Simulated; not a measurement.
## Electronic structure of C in real space

Input

```
crystal:
  lattice:
    - [2.5419810196, 0.0, 0.0]
    - [-1.2709905098, 2.2014201389, 0.0]
    - [0.0, 0.0, 12.5376317024]
  atoms:
    - { symbol: C, position: [0.0, 0.0, 0.1868599868] }
    - { symbol: C, position: [0.0, 0.0, 0.6868599868] }
    - { symbol: C, position: [0.0, 0.0, 0.3131400132] }
    - { symbol: C, position: [0.0, 0.0, 0.8131400132] }
    - { symbol: C, position: [0.3333333333, 0.6666666667, 0.5207718743] }
    - { symbol: C, position: [0.6666666667, 0.3333333333, 0.0207718743] }
    - { symbol: C, position: [0.3333333333, 0.6666666667, 0.9792281257] }
    - { symbol: C, position: [0.6666666667, 0.3333333333, 0.4792281257] }
    - { symbol: C, position: [0.3333333333, 0.6666666667, 0.6450609412] }
    - { symbol: C, position: [0.6666666667, 0.3333333333, 0.1450609412] }
    - { symbol: C, position: [0.3333333333, 0.6666666667, 0.8549390588] }
    - { symbol: C, position: [0.6666666667, 0.3333333333, 0.3549390588] }
basis:
  ecutwfc: 520.0
kpoints:
  mp_grid: { grid: [12, 12, 2] }
hamiltonian:
  xc: lda
  pseudopotentials: { kind: paw, paw: { folder: soft_1 } }
scf:
  occupations: { method: gaussian, width: 0.05 }
output:
  forces: true
  stress: true
  eigenvalues: true
  write_density: true
  write_potential: true
  elf: true
  volumetric_format: npy
```

Command:

```sh
dft run input.yaml --threads 2 --pin off --max-ram 4096MiB --backend cpu --events-out ev --progress --plain --runs-dir out
```

Below, planes, directions and counts refer to the conventional cell (a = 2.54 Å, b = 2.54 Å, c = 12.54 Å, α = 90.00°, β = 90.00°, γ = 120.00°).

Space group P6₃/mmc; a point of a scan over the structure, not its minimum; changed on purpose from its base cell (equal engineering shear yz, xz and xy +0.0000, equal normal strain along x, y and z +0.0200); computed pressure about −25 GPa in this cell; PAW files of the earlier set (soft_1).

Method: DFT LDA, scalar-relativistic, plane waves, PAW.

Core electrons are frozen (PAW), and the valence fields are smoothed inside the atomic spheres.

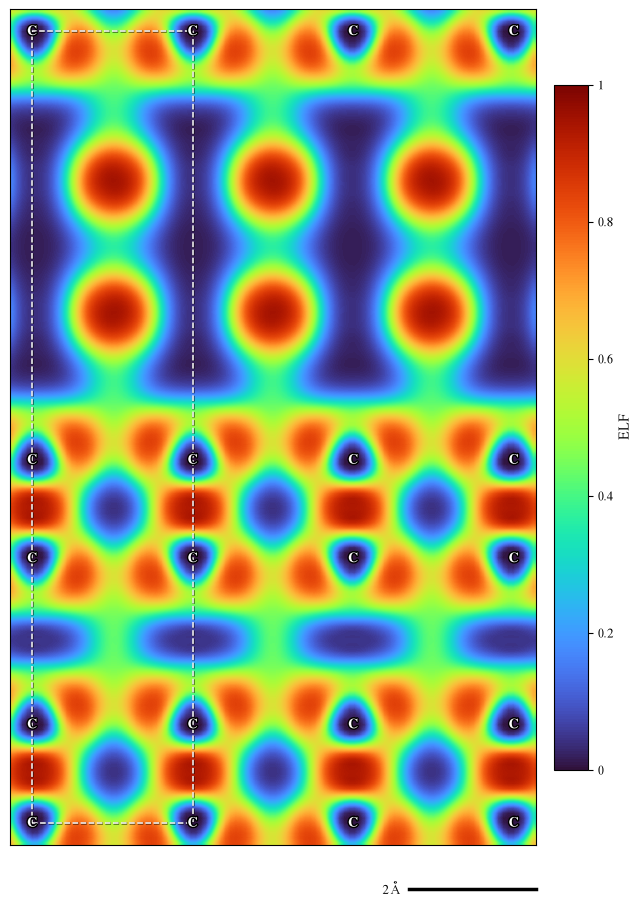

Figure 1. Electron localisation function on the (100) plane of the conventional cell.

### Interpret the plot.

- The plane passes through C nuclei.
- Atoms just off the plane (C, 0.7 Å away) can leave unmarked features too.
- C–C (1.56 Å): the ELF peaks at about 0.95 between the atoms (a covalent bond).

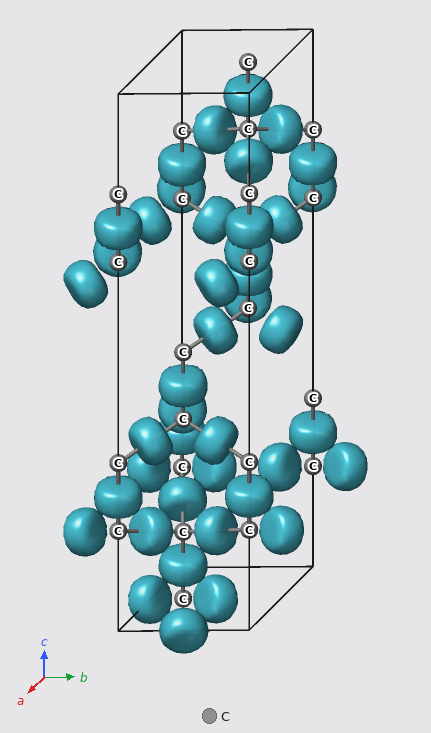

Figure 2. Isosurface of the ELF at 0.75 (cyan), seen at an oblique angle. Core shells and regions of very low density are left out. Sticks mark near contacts.

### Describe the localisation domains.

At this value the surface marks out 24 regions between bonded C–C atoms (shared pairs), counted in one cell of 12 atoms. Regions shared between cells count once.

### Does the calculation give a band gap?

It is gapped, with a Kohn–Sham gap of 4.3 eV on the k-point mesh, an upper bound to the gap of this method.

The LDA single point behind this (12 atoms in its input) needed 9 s of wall time on 2 threads of Arm Neoverse N1, with a peak memory of 0.38 GiB. The host was shared, so the time is rough. The program was a development build.
